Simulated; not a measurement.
# The substitutional impurity Nb_Si in SiC (F-43m) at charge 0

Wanted: the geometry of Nb_Si at charge 0 in SiC (F-43m), and the states that it brings. We take a cell of 54 host atoms with 1 Si taken out and 1 Nb put in.

Program: an electronic-structure code. Level of theory: plane-wave PAW DFT, r2SCAN; relaxation and single points of a defect supercell. Results are calculated unless marked as measured.

## Step 1: Starting point

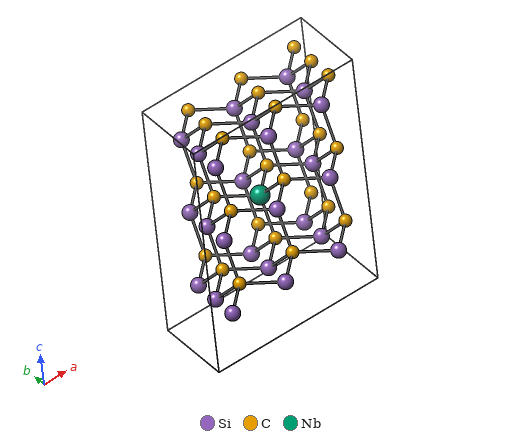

The cell as given, slightly off an axis (silicon purple, carbon orange, niobium teal).

The cell holds 54 atoms: 26 Si, 27 C and 1 Nb. Cell: a = 9.242 Å, b = 9.242 Å, c = 9.242 Å, α = 60.0°, β = 60.0°, γ = 60.0°. It derives from SiC (space group F-43m). Nearest the centre at fractional (0.333, 0.667, 0.667): Nb35 at 0.00 Å, C30 at 1.89 Å, C34 at 1.89 Å, C36 at 1.89 Å, C18 at 1.89 Å, Si25 at 3.08 Å, Si23 at 3.08 Å, Si13 at 3.08 Å.

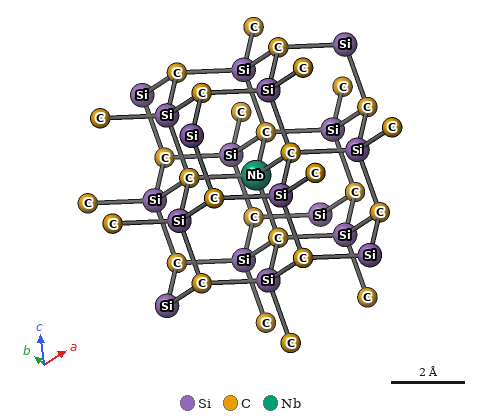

The atoms within 5 Å of the centre.

Structure file:

```xyz
54
Lattice="0.0000 6.5349 6.5349 6.5349 0.0000 6.5349 6.5349 6.5349 0.0000" Properties=species:S:1:pos:R:3 pbc="T T T"
Si    0.0000    0.0000    0.0000
C     1.0891    1.0891    1.0891
Si    2.1783    2.1783    0.0000
C     3.2674    3.2674    1.0891
Si    4.3566    4.3566    0.0000
C     5.4457    5.4457    1.0891
Si    2.1783    0.0000    2.1783
C     3.2674    1.0891    3.2674
Si    4.3566    2.1783    2.1783
C     5.4457    3.2674    3.2674
Si    6.5349    4.3566    2.1783
C     7.6240    5.4457    3.2674
Si    4.3566    0.0000    4.3566
C     5.4457    1.0891    5.4457
Si    6.5349    2.1783    4.3566
C     7.6240    3.2674    5.4457
Si    8.7132    4.3566    4.3566
C     9.8023    5.4457    5.4457
Si    0.0000    2.1783    2.1783
C     1.0891    3.2674    3.2674
Si    2.1783    4.3566    2.1783
C     3.2674    5.4457    3.2674
Si    4.3566    6.5349    2.1783
C     5.4457    7.6240    3.2674
Si    2.1783    2.1783    4.3566
C     3.2674    3.2674    5.4457
Si    4.3566    4.3566    4.3566
C     5.4457    5.4457    5.4457
Si    6.5349    6.5349    4.3566
C     7.6240    7.6240    5.4457
Si    4.3566    2.1783    6.5349
C     5.4457    3.2674    7.6240
Si    6.5349    4.3566    6.5349
C     7.6240    5.4457    7.6240
Nb    8.7132    6.5349    6.5349
C     9.8023    7.6240    7.6240
Si    0.0000    4.3566    4.3566
C     1.0891    5.4457    5.4457
Si    2.1783    6.5349    4.3566
C     3.2674    7.6240    5.4457
Si    4.3566    8.7132    4.3566
C     5.4457    9.8023    5.4457
Si    2.1783    4.3566    6.5349
C     3.2674    5.4457    7.6240
Si    4.3566    6.5349    6.5349
C     5.4457    7.6240    7.6240
Si    6.5349    8.7132    6.5349
C     7.6240    9.8023    7.6240
Si    4.3566    4.3566    8.7132
C     5.4457    5.4457    9.8023
Si    6.5349    6.5349    8.7132
C     7.6240    7.6240    9.8023
Si    8.7132    8.7132    8.7132
C     9.8023    9.8023    9.8023
```

The host's dielectric constants go in as inputs: 7.06 for the electrons alone, 10.43 with the ions, computed on the host (DFPT, PBEsol, on the r2SCAN cell), and a cell off the functional's own equilibrium shifts the ionic part.

The cell's shortest repeat is 9.2 Å.

Spin is on, and the cell's moment is fixed at 1 μB.

## Step 2: Geometry, r2SCAN

Each atom starts 0.05 Å or so off its site in a random direction: a symmetric start keeps its symmetry, and would miss off-centre moves and Jahn–Teller distortions. Forces are taken on a 2×2×2 shifted mesh. The electron count is odd, so at least one spin is unpaired; this run locks the moment at 1 μB.

The input, q0_M1.relax/input.yaml:

```yaml
crystal:
  lattice:
    - [0.0, 2.17829624, 2.17829624]
    - [2.17829624, 0.0, 2.17829624]
    - [2.17829624, 2.17829624, 0.0]
  atoms:
    - { symbol: Si, position: [0.0, 0.0, 0.0] }
    - { symbol: C, position: [0.25, 0.25, 0.25] }
  supercell: [3, 3, 3]
  defects: [{ substitution: { at: 34, symbol: Nb } }]
basis:
  ecutwfc: 500
  xc_grid: 2
hamiltonian:
  xc: r2scan
  pseudopotentials: { kind: paw, paw: { folder: soft_1 } }
kpoints:
  mp_grid: { grid: [2, 2, 2], shift: [0.5, 0.5, 0.5] }
magnetization:
  spin_polarized: true
  initial_magnetization: 1
  spin_locking: { lock_magnetization: hard }
scf:
  occupations: { method: fixed }
  max_iter: 80
output:
  forces: true
  charged_corrections: { epsilon: 7.06, static_epsilon: 10.43 }
relax:
  f_tol: 0.02
  max_steps: 80
  random_displacement: { amplitude: 0.05, seed: 214 }
checkpoint:
  write: "../q0_M1.relax.run"
  compress: false
  write_wavefunctions: true
  write_every: 100000
```

On the command line:

```sh
$ dft run input.yaml --threads 4 --pin off --max-ram 7536MiB --backend cpu --events-out ev --progress --plain --runs-dir out
```

Numbers of over 12 decimals in the logs are rounded to 6 here.

The program printed:

```text
[... repeated set-up lines and file paths are left out, and long positions are rounded to six places ...]
Warning: This run holds its total moment fixed (magnetization.spin_locking.lock_magnetization: hard) and mixes its density by anderson or broyden (scf.mixing.algorithm, typed or taken by auto). [...]
Engine: dft, aarch64-unknown-linux-gnu
Pseudopotentials: kind: paw
Pseudopotential: Si, paw, valence charge 4, recommended cutoff 500 eV (meta_gga), soft_1/Si.paw
Pseudopotential: C, paw, valence charge 4, recommended cutoff 500 eV (meta_gga), soft_1/C.paw
Pseudopotential: Nb, paw, valence charge 13, recommended cutoff 500 eV (meta_gga), soft_1/Nb.paw
Functional definition: r2SCAN
  parameter k0 = 0.174
  parameter k1 = 0.065
  parameter a1 = 4.9479
  exchange = r2scan_x(k0 = k0, k1 = k1, a1 = a1)
  correlation = r2scan_c
Crystal: 54 atoms, lattice volume = 558.142 Å³
Basis set: ecut = 500 eV, 14163 PW (Γ), exchange–correlation on 144×144×144 points (8 copies of the dense FFT grid, shifted against one another)
Bands: 167, of which v1, the nominal top of the filled ones, is band 113 counted from 1 (112 counted from 0)
Symmetry: 1 space group operations
k-points: 4 of 8 (time reversal used)
Non-local potential: Si, projectors of the file, l = 0: 2, l = 1: 2, l = 2: 1
Non-local potential: C, projectors of the file, l = 0: 2, l = 1: 2, l = 2: 1
Non-local potential: Nb, projectors of the file, l = 0: 3, l = 1: 2, l = 2: 2, l = 3: 1
PAW form: soft (Blöchl's): semilocal exchange-correlation on the pseudo side does not see the compensation charge
PAW frozen core: Si, regenerated for the run's functional (the file was generated under x = pbe(κ = 0.804, μ = 0.219515), c = pbe(β = 0.066725))
PAW frozen core: C, regenerated for the run's functional (the file was generated under x = pbe(κ = 0.804, μ = 0.219515), c = pbe(β = 0.066725))
PAW frozen core: Nb, regenerated for the run's functional (the file was generated under x = pbe(κ = 0.804, μ = 0.219515), c = pbe(β = 0.066725))
PAW one-centre angular grid: Si, 302 points (default); XC on 160 Gauss nodes
PAW one-centre angular grid: C, 302 points (default); XC on 219 of its mesh's 2255 points in the sphere
PAW one-centre angular grid: Nb, 590 points (default); XC on 160 Gauss nodes
Initial density: superposition of atomic densities (chi_scale 0.1, normalization cell, long waves kept (reshape's long-wave potential 0.17 eV rms))
Starting moments: Σ|m| = 1 μB on 54 of 54 sites
Initial wavefunctions: pseudopotential atomic-orbital guess
Functional: x = r2scan, c = r2scan; τ floored in thin density (d = 2e-4 eV/Å³)
SCF iter   1: F=—  HF=-28022.381845 eV  |F-HF|=—  |Δ(HF+E_count)|=         —  Δρ=7.40e-2 (↑7.31e-2 ↓7.40e-2)  dr2=1.53e2  dr2_τ=3.96e0  dr2_m=1.03e-1  M=1.000 μB ∫|m|=1.001 μB  β_m=1.20  ethr=3.10e-3  ⟨swp⟩=4.2  Hψ=4612  notcnv=0  defer=414
preconditioner: auto → Resta (q_TF=auto, 2.345 Å⁻¹)  ε∞=4.0  [insulator: Δε(μ)=0.170 eV  Ē_g=13.434 eV  n_scr=112 (ndim 8)  ℏωp=23.2 eV  f_vac=0.000  ε∞_Penn≈4.0]
spin=Collinear: Resta preconditioning applied to the charge; magnetization (m = ρ↑ − ρ↓) channel mixes plain (no charge-response kernel on spin).
SCF iter   2: F=—  HF=-27992.392443 eV  |F-HF|=—  |Δ(HF+E_count)|=    3.00e1  Δρ=4.30e-2 (↑4.27e-2 ↓4.30e-2)  dr2=5.06e1  dr2_τ=2.07e-1  dr2_m=9.41e-3  M=1.000 μB ∫|m|=1.054 μB  β_m=1.20  ethr=3.10e-3  ⟨swp⟩=3.0  Hψ=2353  notcnv=0  defer=407  κ⁻¹=1.0e0(r=1)
SCF iter   3: F=—  HF=-27982.783751 eV  |F-HF|=—  |Δ(HF+E_count)|=    9.61e0  Δρ=1.62e-2 (↑1.62e-2 ↓1.60e-2)  dr2=3.99e0  dr2_τ=2.39e-2  dr2_m=1.44e-2  M=1.000 μB ∫|m|=1.085 μB  β_m=1.20  ethr=3.10e-3  ⟨swp⟩=3.4  Hψ=1949  notcnv=0  defer=403  κ⁻¹=6.5e-2(r=2)
SCF iter   4: F=—  HF=-27983.183911 eV  |F-HF|=—  |Δ(HF+E_count)|=   4.00e-1  Δρ=1.08e-2 (↑1.08e-2 ↓1.08e-2)  dr2=1.47e0  dr2_τ=9.44e-3  dr2_m=5.74e-4  M=1.000 μB ∫|m|=1.047 μB  β_m=1.20  ethr=1.77e-3  ⟨swp⟩=3.0  Hψ=2302  notcnv=0  defer=419  κ⁻¹=4.6e-3(r=3)
SCF iter   5: F=—  HF=-27983.424496 eV  |F-HF|=—  |Δ(HF+E_count)|=   2.41e-1  Δρ=2.66e-3 (↑2.60e-3 ↓2.66e-3)  dr2=1.26e-1  dr2_τ=1.15e-3  dr2_m=1.02e-3  M=1.000 μB ∫|m|=1.062 μB  β_m=1.20  ethr=6.54e-4  ⟨swp⟩=3.8  Hψ=1575  notcnv=0  defer=420  κ⁻¹=7.2e-4(r=4)
SCF iter   6: F=—  HF=-27983.447198 eV  |F-HF|=—  |Δ(HF+E_count)|=   2.27e-2  Δρ=1.02e-3 (↑1.02e-3 ↓1.01e-3)  dr2=2.03e-2  dr2_τ=1.56e-4  dr2_m=4.59e-5  M=1.000 μB ∫|m|=1.049 μB  β_m=1.20  ethr=5.59e-5  ⟨swp⟩=4.0  Hψ=1877  notcnv=0  defer=420  κ⁻¹=3.1e-4(r=5)
SCF iter   7: F=—  HF=-27983.449460 eV  |F-HF|=—  |Δ(HF+E_count)|=   2.26e-3  Δρ=4.85e-4 (↑4.85e-4 ↓4.78e-4)  dr2=2.88e-3  dr2_τ=2.62e-5  dr2_m=3.15e-5  M=1.000 μB ∫|m|=1.047 μB  β_m=1.20  ethr=9.04e-6  ⟨swp⟩=3.6  Hψ=1737  notcnv=0  defer=420  κ⁻¹=2.1e-5(r=6)
SCF iter   8: F=—  HF=-27983.449873 eV  |F-HF|=—  |Δ(HF+E_count)|=   4.13e-4  Δρ=2.98e-4 (↑2.98e-4 ↓2.96e-4)  dr2=9.86e-4  dr2_τ=8.36e-6  dr2_m=7.55e-6  M=1.000 μB ∫|m|=1.048 μB  β_m=1.20  ethr=1.28e-6  ⟨swp⟩=2.2  Hψ=1585  notcnv=0  defer=420  κ⁻¹=6.7e-6(r=7)
SCF iter   9: F=—  HF=-27983.450303 eV  |F-HF|=—  |Δ(HF+E_count)|=   4.30e-4  Δρ=9.00e-5 (↑9.00e-5 ↓8.44e-5)  dr2=1.12e-4  dr2_τ=1.02e-6  dr2_m=1.56e-6  M=1.000 μB ∫|m|=1.048 μB  β_m=1.20  ethr=4.38e-7  ⟨swp⟩=2.2  Hψ=1740  notcnv=0  defer=420  κ⁻¹=7.7e-7(r=8)
SCF iter  10: F=—  HF=-27983.450355 eV  |F-HF|=—  |Δ(HF+E_count)|=   5.25e-5  Δρ=2.98e-5 (↑2.88e-5 ↓2.98e-5)  dr2=1.74e-5  dr2_τ=1.78e-7  dr2_m=2.89e-7  M=1.000 μB ∫|m|=1.048 μB  β_m=1.20  ethr=4.96e-8  ⟨swp⟩=2.0  Hψ=1828  notcnv=0  defer=420  κ⁻¹=4.3e-7(r=8)
SCF iter  11: F=—  HF=-27983.450356 eV  |F-HF|=—  |Δ(HF+E_count)|=   3.92e-7  Δρ=1.29e-5 (↑1.29e-5 ↓1.21e-5)  dr2=2.18e-6  dr2_τ=2.22e-8  dr2_m=3.43e-8  M=1.000 μB ∫|m|=1.048 μB  β_m=1.20  ethr=4.44e-9  ⟨swp⟩=4.0  Hψ=3689  notcnv=0  κ⁻¹=1.0e-6(r=8)
SCF iter  12: F=-27983.450355 eV  HF=-27983.450355 eV  |F-HF|=1.74e-7  |Δ(HF+E_count)|=   5.88e-7  Δρ=7.76e-6 (↑7.52e-6 ↓7.76e-6)  dr2=8.58e-7  dr2_τ=7.85e-9  dr2_m=3.71e-9  M=1.000 μB ∫|m|=1.048 μB  ethr=9.71e-10  ⟨swp⟩=3.0  Hψ=3081  notcnv=0
SCF 1 converged in 12 iterations: F = -27983.450355 eV  dr2 = 8.58e-7
  greatest PAW one-centre occupation: 1.001 electrons in one spin orbital (limit 2), on the Nb atom at site 34 (counted from 0), in its partial waves of l = 0
relax step   1: F+E_penalty+E_count = -27983.45035497 eV  Δ(F+E_penalty+E_count) = +0.000e0 eV  max|allowed force component| = 4.877e0 eV/Å  Δτ_max = 0.0000 Å  (12 SCF iters, dr2 threshold 1.00e-5 eV, accepted)
[... the SCF cycles and remarks between the steps are left out from here to the last step ...]
[...]
SCF iter   1: F=—  HF=-27987.087596 eV  |F-HF|=—  |Δ(HF+E_count)|=         —  Δρ=2.83e-4 (↑2.44e-4 ↓2.83e-4)  dr2=9.56e-4  dr2_τ=1.60e-3  dr2_m=1.78e-5  M=1.000 μB ∫|m|=1.064 μB  β_m=1.20  ethr=6.10e-6  ⟨swp⟩=5.0  Hψ=2677  notcnv=0  defer=420
SCF iter   2: F=—  HF=-27987.090296 eV  |F-HF|=—  |Δ(HF+E_count)|=   2.70e-3  Δρ=2.00e-4 (↑2.00e-4 ↓1.96e-4)  dr2=5.37e-4  dr2_τ=6.76e-6  dr2_m=1.66e-6  M=1.000 μB ∫|m|=1.064 μB  β_m=1.20  ethr=4.25e-7  ⟨swp⟩=2.0  Hψ=2315  notcnv=0  defer=420  κ⁻¹=1.0e0(r=1)
SCF iter   3: F=—  HF=-27987.090275 eV  |F-HF|=—  |Δ(HF+E_count)|=   2.10e-5  Δρ=1.09e-4 (↑1.05e-4 ↓1.09e-4)  dr2=1.44e-4  dr2_τ=2.84e-6  dr2_m=2.11e-7  M=1.000 μB ∫|m|=1.065 μB  β_m=1.20  ethr=2.39e-7  ⟨swp⟩=2.0  Hψ=1830  notcnv=0  defer=420  κ⁻¹=8.8e-2(r=2)
SCF iter   4: F=—  HF=-27987.090292 eV  |F-HF|=—  |Δ(HF+E_count)|=   1.75e-5  Δρ=3.55e-5 (↑3.53e-5 ↓3.55e-5)  dr2=1.81e-5  dr2_τ=2.82e-7  dr2_m=3.43e-7  M=1.000 μB ∫|m|=1.065 μB  β_m=1.20  ethr=6.42e-8  ⟨swp⟩=2.0  Hψ=1857  notcnv=0  defer=376  κ⁻¹=4.9e-3(r=3)
SCF iter   5: F=—  HF=-27987.090053 eV  |F-HF|=—  |Δ(HF+E_count)|=   2.40e-4  Δρ=1.58e-5 (↑1.58e-5 ↓1.58e-5)  dr2=3.23e-6  dr2_τ=5.41e-8  dr2_m=1.66e-8  M=1.000 μB ∫|m|=1.065 μB  β_m=1.20  ethr=8.06e-9  ⟨swp⟩=2.0  Hψ=1857  notcnv=0  defer=376  κ⁻¹=1.4e-3(r=4)
SCF iter   6: F=—  HF=-27987.090054 eV  |F-HF|=—  |Δ(HF+E_count)|=   1.30e-6  Δρ=7.91e-6 (↑7.91e-6 ↓7.57e-6)  dr2=8.15e-7  dr2_τ=9.17e-9  dr2_m=1.59e-8  M=1.000 μB ∫|m|=1.065 μB  β_m=1.20  ethr=1.43e-9  ⟨swp⟩=2.0  Hψ=1848  notcnv=0  defer=376  κ⁻¹=1.3e-4(r=5)
SCF iter   7: F=—  HF=-27987.090054 eV  |F-HF|=—  |Δ(HF+E_count)|=   2.89e-7  Δρ=4.01e-6 (↑4.01e-6 ↓3.80e-6)  dr2=1.99e-7  dr2_τ=2.15e-9  dr2_m=1.33e-9  M=1.000 μB ∫|m|=1.065 μB  β_m=1.20  ethr=3.62e-10  ⟨swp⟩=2.0  Hψ=1853  notcnv=0  defer=376  κ⁻¹=5.7e-5(r=6)
SCF iter   8: F=—  HF=-27987.090054 eV  |F-HF|=—  |Δ(HF+E_count)|=   9.26e-8  Δρ=1.82e-6 (↑1.82e-6 ↓1.72e-6)  dr2=4.21e-8  dr2_τ=5.39e-10  dr2_m=7.45e-10  M=1.000 μB ∫|m|=1.065 μB  β_m=1.20  ethr=4.44e-11  ⟨swp⟩=4.0  Hψ=3606  notcnv=0  κ⁻¹=9.6e-6(r=7)
SCF iter   9: F=-27987.090054 eV  HF=-27987.090054 eV  |F-HF|=3.45e-9  |Δ(HF+E_count)|=   1.70e-8  Δρ=7.82e-7 (↑7.24e-7 ↓7.82e-7)  dr2=6.64e-9  dr2_τ=1.06e-10  dr2_m=1.13e-10  M=1.000 μB ∫|m|=1.065 μB  ethr=1.87e-11  ⟨swp⟩=3.2  Hψ=3170  notcnv=0
SCF 6 converged in 9 iterations: F = -27987.090054 eV  dr2 = 6.64e-9
relax step   6: F+E_penalty+E_count = -27987.09005435 eV  Δ(F+E_penalty+E_count) = -4.988e-4 eV  max|allowed force component| = 8.628e-3 eV/Å  Δτ_max = 0.0091 Å  (9 SCF iters, accepted)
NSCF: frozen V_eff on 4 k-points
the band table was solved once a step of the walk had ended and its energy, with any forces and stress, was formed, with the checks that follow a solve (7754 applications of the Hamiltonian). They found nothing against the state; [...]
iter 1 solved again at ethr=2.94e-12 eV; its pass at ethr=3.10e-3 eV (dr2=6.62e-9 eV) is discarded
SCF iter   1: F=—  HF=-27987.090054 eV  |F-HF|=—  |Δ(HF+E_count)|=         —  Δρ=7.81e-7 (↑7.23e-7 ↓7.81e-7)  dr2=6.62e-9  dr2_τ=1.06e-10  dr2_m=1.13e-10  M=1.000 μB ∫|m|=1.065 μB  β_m=1.20  ethr=2.94e-12  ⟨swp⟩=2.0  Hψ=4585  notcnv=0
SCF iter   2: F=-27987.090054 eV  HF=-27987.090054 eV  |F-HF|=2.05e-9  |Δ(HF+E_count)|=   2.06e-9  Δρ=5.61e-7 (↑5.23e-7 ↓5.61e-7)  dr2=3.53e-9  dr2_τ=4.19e-11  dr2_m=1.15e-11  M=1.000 μB ∫|m|=1.065 μB  ethr=2.94e-12  ⟨swp⟩=2.1  Hψ=2265  notcnv=0
SCF 7 converged in 2 iterations: F = -27987.090054 eV  dr2 = 3.53e-9
NSCF: frozen V_eff on 4 k-points
the band table was solved once a step of the walk had ended and its energy, with any forces and stress, was formed, with the checks that follow a solve (4951 applications of the Hamiltonian). They found nothing against the state; [...]
SCF converged after 2 iterations
Stability not checked: this state was not tested for a lower state beside it, because the mixer in use, unlike msr1, does not test its closes by its own steps (another_mixer; see scf.mixing.algorithm and scf.lower_state_search)
Magnetization: 1.0000 μB (113.0000 up, 112.0000 down)
Absolute magnetization: 1.0672 μB (∫|ρ↑−ρ↓|, with the PAW one-centre terms)
Spin contamination: 0.0028 ħ² per cell (⟨S²⟩ above its minimum at these occupations)
Per-site moments (μB) at R_I (Å): [(0.00186102, 0.777496), (0.00055761, 0.776609), (0.00194812, 0.777750), [... 51 left out ...]
Free energy (F): -27987.090054 eV
Harris-Foulkes:  -27987.090054 eV  (|F-HF|=2.05e-9)
Internal energy: -27987.090054 eV  (E = F + TS)
E sigma→0 (E₀):  -27987.090054 eV
Fermi energy:    11.743240 (↑ 11.743240, ↓ 9.517689) eV
--- Per-component energies (eV) ---
  E_band       = 559.888057
  E_kinetic    = 3956.446052
  E_local      = -3742.656192  (includes V_loc(G=0)·N_el)
  E_nonlocal   = 1263.262688
  E_hartree    = 1326.323861
  E_xc         = -2849.165393
  E_vxc        = -3356.835474  (∫ρ·V_xc dr)
  E_paw        = -19320.105250  (= ΣΔE_a)
  E_vpaw       = -372.957613  (= ΣTr[D̂ρ^β])
  E_aug_tail   = 0.000400  (compensation charges beyond the density's cutoff)
  E_vtau       = 159.980765  (kinetic-family band-sum trace: ∫τ·v_τ [+ j·A + Jᵃ·Aᵃ] dr)
  E_ewald      = -8618.347633
  E_core_change = -2.848586  (= ΣΔE_core)
  E_smearing   = -0.000000  (= −TS)
  E_closure    = 0.000000  (closes the sum)
  Σ components = -27987.090054   (vs F -27987.090054, Δ=0.00e0)
--- Forces (eV/Å), atoms counted from 1 ---
  atom   1  Si    -0.00333611    -0.00092859     0.00032802
  atom   2  C      0.00054192    -0.00110319    -0.00085479
  [... 2 atoms left out ...]
  atom   5  Si     0.00089497     0.00020462    -0.00352200
  [... 7 atoms left out ...]
  atom  13  Si     0.00310920    -0.00141777    -0.00195871
  [... 4 atoms left out ...]
  atom  18  C      0.00350432    -0.00102766     0.00147406
  [... 4 atoms left out ...]
  atom  23  Si    -0.00250118     0.00382008    -0.00422385
  [... 6 atoms left out ...]
  atom  30  C      0.00059495     0.00291980     0.00173963
  atom  31  Si     0.00041501    -0.00016755     0.00255851
  [... 2 atoms left out ...]
  atom  34  C      0.00830078     0.00805409    -0.00494790
  atom  35  Nb    -0.00861377    -0.00859180     0.00227452
  atom  36  C      0.00247416     0.00365759     0.00099458
  [... 16 atoms left out ...]
  atom  53  Si     0.00131621    -0.00107724    -0.00346143
  [... 1 atom left out ...]
  max |Σ_I F_I| component: 9.39e-4 eV/Å
--- Band table (eV; the first three rows and the last of 8) ---
  k-point 0 ↑: bands = ["-46.2713", "-21.8487", "-21.8474", "-21.8391", [... 159 left out ...] "18.3794", "18.3832", "18.6420", "18.8109"]
  k-point 1 ↑: bands = ["-46.2713", "-21.8487", "-21.8474", "-21.8391", [... 159 left out ...] "18.3065", "18.3641", "18.4132", "18.4403"]
  [... further k-points left out ...]
--- Relaxed structure (6 steps of the walk, 5 accepted, 0 SCFs on fresh bases) ---
  F+E_penalty+E_count = -27987.09005435 eV   max|allowed force component| = 8.628e-3 eV/Å
  atoms:
    - { symbol: Si, position: [-5.2641533624678014e-5, 0.000112, 9.781413184428187e-5] }
    - { symbol: C, position: [0.083610, 0.083184, 0.083252] }
    [... 2 atoms left out ...]
    - { symbol: Si, position: [-0.002304, 0.002886, 0.665904] }
    [... 7 atoms left out ...]
    - { symbol: Si, position: [-0.002530, 0.665947, 0.003416] }
    [... 4 atoms left out ...]
    - { symbol: C, position: [0.064974, 0.755384, 0.755545] }
    [... 4 atoms left out ...]
    - { symbol: Si, position: [0.333054, 0.004429, 0.666075] }
    [... 6 atoms left out ...]
    - { symbol: C, position: [0.422264, 0.398287, 0.755554] }
    - { symbol: Si, position: [0.333264, 0.666363, 0.004081] }
    [... 2 atoms left out ...]
    - { symbol: C, position: [0.422410, 0.755544, 0.399803] }
    - { symbol: Nb, position: [0.334060, 0.667539, 0.670193] }
    - { symbol: C, position: [0.424607, 0.757614, 0.756656] }
    [... 16 atoms left out ...]
    - { symbol: Si, position: [0.671340, 0.666138, 0.666056] }
    [... 1 atom left out ...]
```

Elapsed: 6.8 min, on 4 threads of Arm Neoverse V1, shared host; peak memory 3.4 GiB.

(Part 1 of 2 ends here.)

[Logs are printed without paths, hosts, clocks, repeated set-up lines and the standing remarks that a program may print on its own settings, such as how far it seeks lower states.]

[Hosts, paths, dates, database ids (printed as entryN), source tags and the programs' standing remarks are cut or masked in the printed files.]

[A defect's name tells the site on which it was built; relaxed atoms can leave that site.]

[For some hosts the program warned that the k-mesh of the response run may be too coarse for force constants and the static dielectric constant; such warnings are not shown here.]
